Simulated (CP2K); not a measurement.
# N2O (nitrous oxide) at PM3

What is the vertical ionisation energy of N2O (nitrous oxide) at PM3? 

The calculation is run with CP2K 2026.2.

7 further runs of the same task are left out: 6 that didn't finish, 1 set aside as unsound or not needed.

**What was measured.**

From NIST CCCBDB, for the gas: dipole moment 0.17 D.

The results are compared with them further down.

### 1 The molecule

The species is N2O (3 atoms), meant as a singlet with charge 0. As SMILES, `N#[N+][O-]`. The coordinates come from a PBE0-D4/def2-TZVP relaxation.

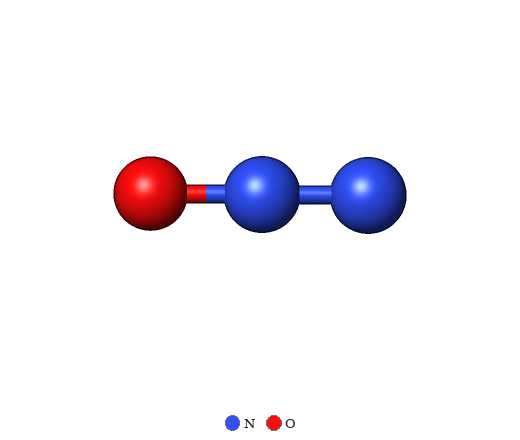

The structure, seen from a chosen angle (nitrogen blue, oxygen red).

### 2 The energy at PM3

Input file molecule.xyz:

```xyz
3

N     -0.511700     1.001300    -0.167900
N     -0.008400     0.016500    -0.002800
O      0.520100    -1.017800     0.170700
```

Input file gas.inp:

```
&GLOBAL
 PROJECT_NAME gas
 RUN_TYPE ENERGY
 PRINT_LEVEL MEDIUM
&END
&FORCE_EVAL
 METHOD QS
 &DFT
  CHARGE 0
  MULTIPLICITY 1
  &QS
   METHOD PM3
   EPS_DEFAULT 1.0E-10
   &SE
    &COULOMB
     CUTOFF [angstrom] 50
     RC_RANGE [angstrom] 0
    &END
    &EXCHANGE
     CUTOFF [angstrom] 50
     RC_RANGE [angstrom] 0
    &END
   &END
  &END
  &POISSON
   PERIODIC NONE
   POISSON_SOLVER ANALYTIC
  &END
  # SCF settings
  &SCF
   SCF_GUESS ATOMIC
   EPS_SCF 1.0E-07
   MAX_SCF 40
   &OT ON
    MINIMIZER DIIS
    PRECONDITIONER FULL_ALL
   &END
   &OUTER_SCF
    EPS_SCF 1.0E-07
    MAX_SCF 10
   &END
  &END
  # extra output
  &PRINT
   &MOMENTS
    PERIODIC F
    REFERENCE COM
    MAX_MOMENT 1
   &END
   &MO_CUBES
    NLUMO 5
    NHOMO -1
    WRITE_CUBE F
   &END
   &HIRSHFELD OFF
   &END
  &END
 &END
 &SUBSYS
  &CELL
   ABC [angstrom] 17 18 16.3
   PERIODIC NONE
  &END
  &TOPOLOGY
   COORD_FILE_NAME molecule.xyz
   COORD_FILE_FORMAT XYZ
   &CENTER_COORDINATES
   &END
  &END
 &END
&END
```

Command:

```bash
$ OMP_NUM_THREADS=1 cp2k.psmp -i gas.inp -o gas.out
```

Output:

```text
CP2K| version string:                                       CP2K version 2026.2
[...]
 GLOBAL| Method name                                                        CP2K
[...]
 GLOBAL| Run type                                                         ENERGY
[...]
                             - Atoms:                                          3
[...]
                             - Spherical basis functions:                     12
[...]
 Number of electrons:                                                         16
[...]
     1 OT DIIS     0.15E+00    0.0     0.49181272       -20.1356468119 -2.01E+01
[...]
     5 OT DIIS     0.15E+00    0.0     0.00000006       -22.6310836970 -6.25E-13
  *** SCF run converged in     5 steps ***
  Core-core repulsion energy [eV]:                            698.81163907980329
  Core Hamiltonian energy [eV]:                             -1015.83186348804384
  Two-electron integral energy [eV]:                         -597.60576231905475
  Electronic energy [eV]:                                   -1314.63474464757132
  Total energy [eV]:                                         -615.82310556776804
  Atomic reference energy [eV]:                               616.95276676139360
  Heat of formation [kcal/mol]:                                26.05060805342629
[...]
 SE_DIPOLE| Moment [Debye]         -0.20862543       0.40774850      -0.06811160
 SE_DIPOLE| Derivative [a.u.]       0.00000000       0.00000000       0.00000000
 *** WARNING in qs_scf_post_se.F:140 :: Printing of MO cube files not ***
 *** implemented for Semi-Empirical method.                           ***
 ENERGY| Total FORCE_EVAL ( QS ) energy [hartree]            -22.631083696957660
[...]
```

Wall time 1.2 s (1 thread of AMD EPYC 9R14 (Zen 4), shared host); peak memory 0.19 GiB.

### 3 The doublet cation

molecule.xyz is that of step 2.

Input file qs.inp:

```
&FORCE_EVAL
  METHOD QUICKSTEP
  &DFT
    CHARGE 1
    MULTIPLICITY 2
    UNRESTRICTED_KOHN_SHAM T
    &QS
      METHOD PM3
      EPS_DEFAULT 1.0E-10
      &SE
        &COULOMB
          CUTOFF [angstrom] 50
          RC_RANGE [angstrom] 0
        &END COULOMB
        &EXCHANGE
          CUTOFF [angstrom] 50
          RC_RANGE [angstrom] 0
        &END EXCHANGE
      &END SE
    &END QS
    &POISSON
      PERIODIC NONE
      POISSON_SOLVER ANALYTIC
    &END POISSON
    # self-consistent field
    &SCF
      SCF_GUESS ATOMIC
      EPS_SCF 1.0E-07
      MAX_SCF 40
      &OT ON
        MINIMIZER DIIS
        PRECONDITIONER FULL_ALL
      &END OT
      &OUTER_SCF
        EPS_SCF 1.0E-07
        MAX_SCF 10
      &END OUTER_SCF
    &END SCF
    &PRINT
      &MOMENTS
        PERIODIC F
        REFERENCE COM
        MAX_MOMENT 1
      &END MOMENTS
      &MO_CUBES
        NLUMO 5
        NHOMO -1
        WRITE_CUBE F
      &END MO_CUBES
      &HIRSHFELD OFF
      &END HIRSHFELD
    &END PRINT
  &END DFT
  &SUBSYS
    &CELL
      ABC [angstrom] 17 18 16.3
      PERIODIC NONE
    &END CELL
    &TOPOLOGY
      COORD_FILE_NAME molecule.xyz
      COORD_FILE_FORMAT XYZ
      &CENTER_COORDINATES
      &END CENTER_COORDINATES
    &END TOPOLOGY
  &END SUBSYS
&END FORCE_EVAL

&GLOBAL
  PROJECT_NAME qs
  RUN_TYPE ENERGY
  PRINT_LEVEL MEDIUM
&END GLOBAL
```

Command:

```bash
$ OMP_NUM_THREADS=1 cp2k.psmp -i qs.inp -o qs.out
```

Output:

```text
CP2K| version string:                                       CP2K version 2026.2
[...]
 GLOBAL| Method name                                                        CP2K
[...]
 GLOBAL| Run type                                                         ENERGY
[...]
                             - Atoms:                                          3
[...]
                             - Spherical basis functions:                     12
[...]
 Number of electrons:                                                          8
[...]
     1 OT DIIS     0.15E+00    0.0     0.24614869       -19.7551048110 -1.98E+01
[...]
     9 OT DIIS     0.15E+00    0.0     0.00000004       -22.1943140269 -1.63E-12
  *** SCF run converged in     9 steps ***
  Core-core repulsion energy [eV]:                            698.81163907980329
  Core Hamiltonian energy [eV]:                              -955.08487194538520
  Two-electron integral energy [eV]:                         -695.32953110463882
  Electronic energy [eV]:                                   -1302.74963749770473
  Total energy [eV]:                                         -603.93799841790133
  Atomic reference energy [eV]:                               616.95276676139360
  Heat of formation [kcal/mol]:                               300.12771168525103
[...]
 SE_DIPOLE| Moment [Debye]         -0.09476554       0.18511630      -0.03086041
 SE_DIPOLE| Derivative [a.u.]       0.00000000       0.00000000       0.00000000
 *** WARNING in qs_scf_post_se.F:140 :: Printing of MO cube files not ***
 *** implemented for Semi-Empirical method.                           ***
 ENERGY| Total FORCE_EVAL ( QS ) energy [hartree]            -22.194314026862283
[...]
```

Run time: 1.5 s. Hardware: 1 thread of AMD EPYC 9R14 (Zen 4), shared host; peak memory 0.19 GiB.

### 4 Results

Level: PM3.

| quantity | value |
| --- | --- |
| singlet N2O: total energy | -22.63108 Eh |
| singlet N2O: dipole moment | 0.46 D |
| singlet N2O: heat of formation | 26.1 kcal/mol |
| doublet cation: total energy | -22.19431 Eh |
| doublet cation: heat of formation | 300.1 kcal/mol |
| vertical ionisation energy (to the doublet cation) | 11.885 eV |

**Reading.** Removing an electron at fixed nuclei costs 11.89 eV (1147 kJ/mol). Experiment gives 0.17 D for the dipole moment (NIST CCCBDB), so the computed value is 0.29 D (172 %) too high.
